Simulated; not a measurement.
**InP (F-43m): modes against biaxial strain in the (001) plane**

Wanted: the shifts of the zone-centre modes of InP (F-43m) with strain.

Calculated with an electronic-structure code; DFT PBE, scalar-relativistic, plane waves, PAW; PAW set soft_1.

The database entry behind the starting cell differs from later determinations by our own check (0.1 to 0.3 % short, probably kX units), so it need not match the best structure at ambient conditions.

### 1. Set-up

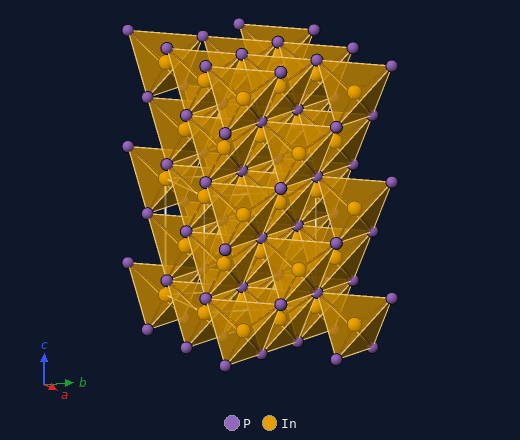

The cell as given, slightly off an axis (phosphorus purple, indium orange). 2×1×2 cells are drawn. This picture shows the conventional cell, with its axes. Some periodic images of atoms are drawn too.

### 2. Bringing the structure to rest

Harmonic phonons are second derivatives at a point where the forces vanish, and they are wanted at zero stress, so atoms and cell are relaxed first.

The input, input.yaml:

```yaml
crystal:
  lattice:
    - [0.0, 2.9305, 2.9305]
    - [2.9305, 0.0, 2.9305]
    - [2.9305, 2.9305, 0.0]
  atoms:
    - { symbol: P, position: [0.75, 0.75, 0.75] }
    - { symbol: In, position: [0.0, 0.0, 0.0] }
kpoints:
  mp_grid: { grid: [8, 8, 8] }
hamiltonian:
  xc: pbe
  pseudopotentials: { kind: paw, paw: { folder: soft_1 } }
scf:
  occupations: { method: gaussian, width: 0.02 }
output:
  forces: true
  stress: true
  eigenvalues: true
relax:
  adjacent_minimum: "off"
  f_tol: 0.005
  max_steps: 80
  cell: { stress_tol: 0.05 }
```

On the command line:

```sh
$ dft run input.yaml --threads 4 --pin off --max-ram 10240MiB --backend cpu --events-out ev --progress --plain --runs-dir out
```

Numbers of over 12 decimals in the logs are rounded to 6 here.

Log:

```text
Engine: dft, aarch64-unknown-linux-gnu
Pseudopotentials: kind: paw
Pseudopotential: P, paw, valence charge 5, recommended cutoff 420 eV (normal), soft_1/P.paw
Pseudopotential: In, paw, valence charge 13, recommended cutoff 420 eV (normal), soft_1/In.paw
Functional definition: PBE
  parameter kappa = 0.804
  parameter beta = 0.066725
  exchange = pbe_x(kappa = kappa, mu = beta*pi^2/3)
  correlation = pbe_c(beta = beta)
Crystal: 2 atoms, lattice volume = 50.333 Å³
Basis set: ecut = 420 eV, 941 PW (Γ), exchange–correlation on 60×60×60 points (8 copies of the dense FFT grid, shifted against one another)
Bands: 13, of which v1, the nominal top of the filled ones, is band 9 counted from 1 (8 counted from 0)
Symmetry: 24 space group operations
Space group: F-43m (ITA 216), of the structure as read, at distance tolerance 3.7e-5 Å
k-points: 29 of 512 (time reversal used)
Non-local potential: P, projectors of the file, l = 0: 2, l = 1: 2, l = 2: 1
Non-local potential: In, projectors of the file, l = 0: 2, l = 1: 2, l = 2: 2, l = 3: 1
PAW form: soft (Blöchl's): semilocal exchange-correlation on the pseudo side does not see the compensation charge
PAW one-centre angular grid: P, 110 points (default); XC on 64 Gauss nodes
PAW one-centre angular grid: In, 590 points (default); XC on 64 Gauss nodes
Initial density: superposition of atomic densities (chi_scale 0.1, normalization cell, long waves kept (reshape's long-wave potential 0.00 eV rms))
Initial wavefunctions: pseudopotential atomic-orbital guess
Functional: x = pbe(κ = 0.804, μ = 0.219515), c = pbe(β = 0.066725)
SCF iter   1: F=—  HF=-6354.275951 eV  |F-HF|=—  |Δ(HF+E_count)|=         —  Δρ=3.48e-2  dr2=8.78e-1  ethr=3.10e-3  ⟨swp⟩=6.6  Hψ=2636  notcnv=0
preconditioner: auto → none  [insulator: Δε(μ)=0.994 eV  Ē_g=14.497 eV  σ=0.020 eV  W_gap=1.00  n_scr=14 (ndim 8)  ℏωp=22.2 eV  f_vac=0.000  D(μ)=0.00/eV (n_scr^D=0)  ε∞_Penn≈3.3]
SCF iter   2: F=—  HF=-6354.057166 eV  |F-HF|=—  |Δ(HF+E_count)|=   2.19e-1  Δρ=1.59e-2  dr2=8.99e-2  ethr=3.10e-3  ⟨swp⟩=3.2  Hψ=913  notcnv=0
SCF iter   3: F=—  HF=-6354.048763 eV  |F-HF|=—  |Δ(HF+E_count)|=   8.40e-3  Δρ=6.30e-3  dr2=1.45e-2  ethr=4.99e-4  ⟨swp⟩=2.6  Hψ=659  notcnv=0
SCF iter   4: F=—  HF=-6354.048960 eV  |F-HF|=—  |Δ(HF+E_count)|=   1.97e-4  Δρ=1.05e-3  dr2=3.82e-4  ethr=8.06e-5  ⟨swp⟩=3.7  Hψ=781  notcnv=0
SCF iter   5: F=—  HF=-6354.048873 eV  |F-HF|=—  |Δ(HF+E_count)|=   8.62e-5  Δρ=2.35e-4  dr2=1.28e-5  ethr=2.12e-6  ⟨swp⟩=2.0  Hψ=648  notcnv=0
SCF iter   6: F=—  HF=-6354.048884 eV  |F-HF|=—  |Δ(HF+E_count)|=   1.03e-5  Δρ=2.71e-5  dr2=2.54e-7  ethr=7.13e-8  ⟨swp⟩=3.0  Hψ=653  notcnv=0
SCF iter   7: F=-6354.048884 eV  HF=-6354.048884 eV  |F-HF|=7.69e-10  |Δ(HF+E_count)|=   5.42e-8  Δρ=3.08e-6  dr2=4.53e-9  ethr=5.56e-10  ⟨swp⟩=7.5  Hψ=2026  notcnv=0
SCF 1 converged in 7 iterations: F = -6354.048884 eV  dr2 = 4.53e-9
  greatest PAW one-centre occupation: 0.981 electrons in one spin orbital (limit 2), on the In atom at site 1 (counted from 0), in its partial waves of l = 2
relax step   1: F+E_penalty+E_count = -6354.04888379 eV  Δ(F+E_penalty+E_count) = +0.000e0 eV  max|allowed force component| = 2.776e-16 eV/Å  Δτ_max = 0.0000 Å  P = +3.347 GPa  Ω = 50.333 Å³  (7 SCF iters, dr2 threshold 1.00e-7 eV, accepted)
Crystal: 2 atoms, lattice volume = 53.217 Å³
Basis set: ecut = 420 eV, 1037 PW (Γ), exchange–correlation on 60×60×60 points (8 copies of the dense FFT grid, shifted against one another)
Initial density: handed on by an earlier stage of this run
Initial wavefunctions: those handed on with the density
iter 1 solved again at ethr=3.49e-5 eV; its pass at ethr=3.10e-3 eV (dr2=6.27e-3 eV) is discarded
SCF iter   1: F=—  HF=-6354.075152 eV  |F-HF|=—  |Δ(HF+E_count)|=         —  Δρ=2.43e-3  dr2=6.05e-3  ethr=3.49e-5  ⟨swp⟩=2.0  Hψ=2999  notcnv=0
preconditioner: auto → none  [insulator: Δε(μ)=0.392 eV  Ē_g=14.525 eV  σ=0.020 eV  W_gap=1.00  n_scr=14 (ndim 8)  ℏωp=21.6 eV  f_vac=0.030  D(μ)=0.00/eV (n_scr^D=0)  ε∞_Penn≈3.2]
SCF iter   2: F=—  HF=-6354.073850 eV  |F-HF|=—  |Δ(HF+E_count)|=   1.30e-3  Δρ=9.26e-4  dr2=4.96e-4  ethr=3.36e-5  ⟨swp⟩=2.5  Hψ=630  notcnv=0
SCF iter   3: F=—  HF=-6354.073869 eV  |F-HF|=—  |Δ(HF+E_count)|=   1.86e-5  Δρ=3.89e-4  dr2=8.26e-5  ethr=2.76e-6  ⟨swp⟩=3.0  Hψ=655  notcnv=0
SCF iter   4: F=—  HF=-6354.073908 eV  |F-HF|=—  |Δ(HF+E_count)|=   3.96e-5  Δρ=2.00e-4  dr2=2.21e-5  ethr=4.59e-7  ⟨swp⟩=2.9  Hψ=666  notcnv=0
SCF iter   5: F=—  HF=-6354.073914 eV  |F-HF|=—  |Δ(HF+E_count)|=   6.18e-6  Δρ=4.33e-5  dr2=1.04e-6  ethr=1.23e-7  ⟨swp⟩=3.0  Hψ=665  notcnv=0
SCF iter   6: F=-6354.073915 eV  HF=-6354.073915 eV  |F-HF|=1.12e-8  |Δ(HF+E_count)|=   9.20e-7  Δρ=4.30e-6  dr2=1.35e-8  ethr=1.11e-9  ⟨swp⟩=7.9  Hψ=2109  notcnv=0
SCF 2 converged in 6 iterations: F = -6354.073915 eV  dr2 = 1.35e-8
relax step   2: F+E_penalty+E_count = -6354.07391519 eV  Δ(F+E_penalty+E_count) = -2.503e-2 eV  max|allowed force component| = 9.021e-17 eV/Å  Δτ_max = 0.0000 Å  P = -0.340 GPa  Ω = 53.217 Å³  energy of the carried Pulay correction = -3.133e-4 eV  (6 SCF iters, dr2 threshold 2.00e-7 eV, accepted)
Crystal: 2 atoms, lattice volume = 52.937 Å³
iter 1 solved again at ethr=2.65e-7 eV; its pass at ethr=3.10e-3 eV (dr2=4.77e-5 eV) is discarded
SCF iter   1: F=—  HF=-6354.074282 eV  |F-HF|=—  |Δ(HF+E_count)|=         —  Δρ=2.21e-4  dr2=4.90e-5  ethr=2.65e-7  ⟨swp⟩=2.8  Hψ=2809  notcnv=0
preconditioner: auto → none  [insulator: Δε(μ)=0.440 eV  Ē_g=14.529 eV  σ=0.020 eV  W_gap=1.00  n_scr=14 (ndim 8)  ℏωp=21.7 eV  f_vac=0.019  D(μ)=0.00/eV (n_scr^D=0)  ε∞_Penn≈3.2]
SCF iter   2: F=—  HF=-6354.074269 eV  |F-HF|=—  |Δ(HF+E_count)|=   1.26e-5  Δρ=8.45e-5  dr2=4.01e-6  ethr=2.65e-7  ⟨swp⟩=2.0  Hψ=486  notcnv=0
SCF iter   3: F=—  HF=-6354.074269 eV  |F-HF|=—  |Δ(HF+E_count)|=   4.27e-8  Δρ=3.51e-5  dr2=6.46e-7  ethr=2.23e-8  ⟨swp⟩=3.0  Hψ=644  notcnv=0
SCF iter   4: F=-6354.074270 eV  HF=-6354.074270 eV  |F-HF|=1.01e-8  |Δ(HF+E_count)|=   2.70e-7  Δρ=1.81e-5  dr2=1.74e-7  ethr=1.11e-9  ⟨swp⟩=6.1  Hψ=1905  notcnv=0
SCF 3 converged in 4 iterations: F = -6354.074270 eV  dr2 = 1.74e-7
relax step   3: F+E_penalty+E_count = -6354.07426960 eV  Δ(F+E_penalty+E_count) = -3.544e-4 eV  max|allowed force component| = 1.087e-16 eV/Å  Δτ_max = 0.0000 Å  P = -0.030 GPa  Ω = 52.937 Å³  energy of the carried Pulay correction = -2.837e-4 eV  (4 SCF iters, dr2 threshold 2.00e-7 eV, accepted)
Initial wavefunctions: pseudopotential atomic-orbital guess (no wavefunctions were taken with the density)
iter 1 solved again at ethr=9.75e-7 eV; its pass at ethr=3.10e-3 eV (dr2=1.75e-4 eV) is discarded
SCF iter   1: F=—  HF=-6354.074318 eV  |F-HF|=—  |Δ(HF+E_count)|=         —  Δρ=1.42e-4  dr2=5.97e-7  ethr=9.75e-7  ⟨swp⟩=3.5  Hψ=3805  notcnv=0
eigensolver tolerance schedule: the retry pair's looser diagonalisation over-reported the residual by 292.92 of it (diagonalisation noise at 0.10 of the residual, at the tolerance the schedule requests for it); recorded, not acted on — ethr = c·dr2/N_el stays at c = 1.0e-1
preconditioner: auto → none  [insulator: Δε(μ)=0.438 eV  Ē_g=14.530 eV  σ=0.020 eV  W_gap=1.00  n_scr=14 (ndim 8)  ℏωp=21.7 eV  f_vac=0.020  D(μ)=0.00/eV (n_scr^D=0)  ε∞_Penn≈3.2]
SCF iter   2: F=—  HF=-6354.074504 eV  |F-HF|=—  |Δ(HF+E_count)|=   1.86e-4  Δρ=7.10e-5  dr2=1.47e-7  ethr=3.32e-9  ⟨swp⟩=2.6  Hψ=657  notcnv=0
SCF iter   3: F=—  HF=-6354.074568 eV  |F-HF|=—  |Δ(HF+E_count)|=   6.35e-5  Δρ=9.93e-6  dr2=2.34e-8  ethr=8.14e-10  ⟨swp⟩=2.6  Hψ=582  notcnv=0
SCF iter   4: F=—  HF=-6354.074569 eV  |F-HF|=—  |Δ(HF+E_count)|=   9.06e-7  Δρ=2.40e-6  dr2=6.64e-10  ethr=1.30e-10  ⟨swp⟩=2.0  Hψ=638  notcnv=0
SCF iter   5: F=—  HF=-6354.074569 eV  |F-HF|=—  |Δ(HF+E_count)|=   5.42e-8  Δρ=3.13e-7  dr2=2.02e-11  ethr=3.69e-12  ⟨swp⟩=2.6  Hψ=554  notcnv=0
SCF iter   6: F=-6354.074569 eV  HF=-6354.074569 eV  |F-HF|=2.00e-11  |Δ(HF+E_count)|=  2.17e-10  Δρ=6.17e-8  dr2=8.55e-13  ethr=1.00e-12  ⟨swp⟩=7.0  Hψ=1937  notcnv=0
SCF 4 converged in 6 iterations: F = -6354.074569 eV  dr2 = 8.55e-13
relax step   4: F+E_penalty+E_count = -6354.07456885 eV  Δ(F+E_penalty+E_count) = -2.992e-4 eV  max|allowed force component| = 7.980e-17 eV/Å  Δτ_max = 0.0000 Å  P = -0.029 GPa  Ω = 52.937 Å³  stress off target by 2.94e-2 GPa  SCF on the basis re-selected at this cell (its energy is not comparable with the rows above)  (6 SCF iters)
basis re-selected at this cell: Δ(F+E_penalty+E_count) = -2.992e-4 eV, ΔP = +0.001 GPa vs the last step (what re-selecting the basis moved, of the pressure what is left beyond the Pulay correction that the steps carried, after the strain that the cell walked since its last selection, with what the two solves' SCF thresholds leave and, on support functions, any second-order correction that the steps lacked; it is no m [...]
SCF converged after 6 iterations
Free energy (F): -6354.074569 eV
Harris-Foulkes:  -6354.074569 eV  (|F-HF|=2.00e-11)
Internal energy: -6354.074569 eV  (E = F + TS)
E sigma→0 (E₀):  -6354.074569 eV
Fermi energy:    6.625784 eV
--- Per-component energies (eV) ---
  E_band       = -60.661920
  E_kinetic    = 286.147806
  E_local      = -1361.332291  (includes V_loc(G=0)·N_el)
  E_nonlocal   = 359.524461
  E_hartree    = 545.126983
  E_xc         = -214.821109
  E_vxc        = -149.115775  (∫ρ·V_xc dr)
  E_paw        = -4768.362476  (= ΣΔE_a)
  E_vpaw       = -286.140236  (= ΣTr[D̂ρ^β])
  E_aug_tail   = 0.000141  (compensation charges beyond the density's cutoff)
  E_ewald      = -1200.358084
  E_smearing   = -0.000000  (= −TS)
  E_closure    = 0.000000  (closes the sum)
  Σ components = -6354.074569   (vs F -6354.074569, Δ=0.00e0)
--- Forces (eV/Å), atoms counted from 1 ---
  atom   1  P      0.00000000    -0.00000000    -0.00000000
  atom   2  In     0.00000000     0.00000000     0.00000000
  max |Σ_I F_I| component: 1.09e-16 eV/Å
--- Stress (GPa, compression-positive) ---
       -0.029426       0.000000       0.000000
        0.000000      -0.029426       0.000000
        0.000000       0.000000      -0.029426
  P = ⅓ Tr σ = -0.0294 GPa (-0.294 kbar)
--- Band table (eV; the first three rows and the last of 29) ---
  k-point 0: bands = [... 5 lower, -4.7773, 6.4061, 6.4061, 6.4061, 6.8445, 10.4920, 10.4920, 10.4920]
  k-point 1: bands = [... 5 lower, -4.6129, 4.8554, 6.2356, 6.2356, 7.8624, 10.6054, 10.7516, 10.7516]
  k-point 2: bands = [... 5 lower, -4.1550, 3.0589, 5.8922, 5.8922, 8.0567, 11.1591, 11.1591, 11.5835]
  k-point 28: bands = [... 5 lower, -2.5541, 1.0086, 3.6598, 3.7152, 10.5792, 10.6910, 11.8468, 12.6113]
--- Relaxed structure (3 steps of the walk, 3 accepted, 1 SCFs on fresh bases) ---
  F+E_penalty+E_count = -6354.07456885 eV   max|allowed force component| = 7.980e-17 eV/Å   (the final SCF, on the basis selected at the relaxed cell)
  cell:  # Å, volume = 52.9369 Å³
    - [0, 2.980182, 2.980182]
    - [2.980182, 0, 2.980182]
    - [2.980182, 2.980182, 0]
  atoms:
    - { symbol: P, position: [0.750000, 0.750000, 0.750000] }
    - { symbol: In, position: [0, 0, 0] }
```

Wall time 2.7 s (4 threads of Arm Neoverse V1, shared host); peak memory 0.34 GiB; 9.4 s of CPU time.

Relaxation path:

```
step  energy less that of the first step (eV)  largest force component (eV/Å)  pressure (GPa)  volume (Å³)
   1                                   0.0000                          0.0000            3.35        50.33
   2                                  -0.0250                          0.0000           -0.34        53.22
   3                                  -0.0254                          0.0000           -0.03        52.94
  4*                                  -0.0257                          0.0000           -0.03        52.94
```

Relaxation steps marked * repeat the geometry before them on a plane-wave basis chosen anew for their cell, so energy and pressure can jump there.

Forces are held to the 24 operations that the run works with; a distortion that breaks them can't arise in this run.

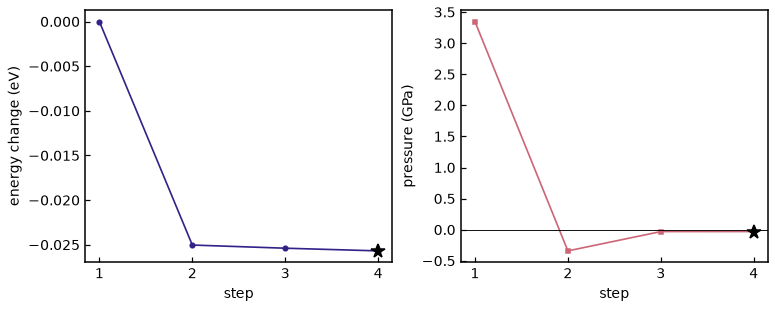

Energy and pressure along the relaxation. Stars mark steps on a basis chosen anew.

```
conventional cell, symmetrised  before  after  change
                         a (Å)   5.861  5.960  +1.7 %
                         b (Å)   5.861  5.960  +1.7 %
                         c (Å)   5.861  5.960  +1.7 %
              volume (Å³/atom)   25.17  26.47  +5.2 %
```

The relaxed structure:

```xyz
2
Lattice="0.0000 2.9802 2.9802 2.9802 0.0000 2.9802 2.9802 2.9802 0.0000" Properties=species:S:1:pos:R:3 pbc="T T T"
P     4.4703    4.4703    4.4703
In    0.0000    0.0000    0.0000
```

This step gave:

```yaml
pressure: -0.02943 GPa
gap_on_the_k_mesh: 0.4384 eV
volume_per_atom: 26.47 Å³
```

In this step the volume went from 25.17 to 26.47 Å³/atom.

### 3. Relaxation

The relaxation is repeated from its end, on the mesh and smearing that suit the cell and gap now reached.

input.yaml, the sections that differ from step 2:

```yaml
crystal:
  lattice:
    - [0.0, 2.9801820651, 2.9801820651]
    - [2.9801820651, 0.0, 2.9801820651]
    - [2.9801820651, 2.9801820651, 0.0]
  atoms:
    - { symbol: P, position: [0.75, 0.75, 0.75] }
    - { symbol: In, position: [0.0, 0.0, 0.0] }
kpoints:
  mp_grid: { grid: [10, 10, 10] }
output:
  forces: true
  stress: true
  eigenvalues: true
  write_density: true
  write_potential: true
  elf: true
  volumetric_format: npy
# hamiltonian, scf, relax: as in step 2
```

Log:

```text
[...]
Crystal: 2 atoms, lattice volume = 52.937 Å³
Basis set: ecut = 420 eV, 1037 PW (Γ), exchange–correlation on 60×60×60 points (8 copies of the dense FFT grid, shifted against one another)
Bands: 13, of which v1, the nominal top of the filled ones, is band 9 counted from 1 (8 counted from 0)
Symmetry: 24 space group operations
[...]
k-points: 47 of 1000 (time reversal used)
[...]
k-point 46: bands = [... 5 lower, -2.5617, 0.9935, 3.7105, 3.7582, 10.1940, 10.2894, 12.4180, 12.9361]
--- Relaxed structure (1 steps of the walk, 1 accepted, 1 SCFs on fresh bases) ---
[...]
cell:  # Å, volume = 52.9369 Å³
    - [0.0, 2.9801820651, 2.9801820651]
    - [2.9801820651, 0.0, 2.9801820651]
    - [2.9801820651, 2.9801820651, 0.0]
  atoms:
    - { symbol: P, position: [0.75, 0.75, 0.75] }
    - { symbol: In, position: [0.0, 0.0, 0.0] }
[key lines of the parts left out:]
SCF converged after 5 iterations
Free energy (F): -6354.076372 eV
Fermi energy:    6.624723 eV
P = ⅓ Tr σ = -0.0206 GPa (-0.206 kbar)
```

Wall time 2.4 s (4 threads); peak memory 0.36 GiB; 8.5 s of CPU time.

Little changed from the start: no atom moved by 0.005 Å and no cell edge by 0.1 %.

This step gave:

```yaml
pressure: -0.02058 GPa
gap_on_the_k_mesh: 0.4389 eV
```

In this step the volume went from 26.47 to 26.47 Å³/atom.

### 4. Tight relaxation

A first tight relaxation and response on 12×12×12 k points, not shown, drew a warning on the mesh, so the tight relaxation is repeated on 20×20×20 points.

The input, input.yaml:

```yaml
crystal:
  lattice:
    - [0.0, 2.9798598427, 2.9798598427]
    - [2.9798598427, 0.0, 2.9798598427]
    - [2.9798598427, 2.9798598427, 0.0]
  atoms:
    - { symbol: P, position: [0.75, 0.75, 0.75] }
    - { symbol: In, position: [0.0, 0.0, 0.0] }
kpoints:
  mp_grid: { grid: [20, 20, 20] }
hamiltonian:
  xc: pbe
  pseudopotentials: { kind: paw, paw: { folder: soft_1 } }
scf:
  occupations: { method: fixed }
output:
  forces: true
  stress: true
  eigenvalues: true
relax:
  adjacent_minimum: "off"
  f_tol: 0.001
  max_steps: 60
  cell: { stress_tol: 0.01 }
```

Log:

```text
[...]
Crystal: 2 atoms, lattice volume = 52.920 Å³
Basis set: ecut = 420 eV, 1037 PW (Γ), exchange–correlation on 60×60×60 points (8 copies of the dense FFT grid, shifted against one another)
Bands: 13, of which v1, the nominal top of the filled ones, is band 9 counted from 1 (8 counted from 0)
Symmetry: 24 space group operations
[...]
k-points: 256 of 8000 (time reversal used)
[...]
k-point 255: bands = [... 5 lower, -2.5529, 1.0107, 3.6611, 3.7166, 10.5832, 10.6938, 11.8510, 12.6142]
--- Relaxed structure (1 steps of the walk, 1 accepted, 1 SCFs on fresh bases) ---
[...]
cell:  # Å, volume = 52.9197 Å³
    - [0.0, 2.9798598427, 2.9798598427]
    - [2.9798598427, 0.0, 2.9798598427]
    - [2.9798598427, 2.9798598427, 0.0]
  atoms:
    - { symbol: P, position: [0.75, 0.75, 0.75] }
    - { symbol: In, position: [0.0, 0.0, 0.0] }
[key lines of the parts left out:]
SCF converged after 5 iterations
Free energy (F): -6354.076963 eV
Fermi energy:    6.408156 eV
P = ⅓ Tr σ = 0.0068 GPa (0.068 kbar)
```

Elapsed: 10 s, on 4 threads; peak memory 0.53 GiB.

Little changed from the start: no atom moved by 0.005 Å and no cell edge by 0.1 %.

Numbers from this step:

- pressure: 0.006788 GPa
- gap on the k-mesh: 0.4409 eV
- volume per atom: 26.46 Å³

The forces vanish by symmetry and the pressure is 0.007 GPa, within the tolerances set. The cell now holds 26.46 Å³/atom.

[end of part 1 of 3]

[Logs are printed without paths, hosts, clocks, repeated set-up lines and the standing remarks that a program may print on its own settings, such as how far it seeks lower states.]

[Hosts, paths, dates, database ids (printed as entryN), source tags and the programs' standing remarks are cut or masked in the printed files.]
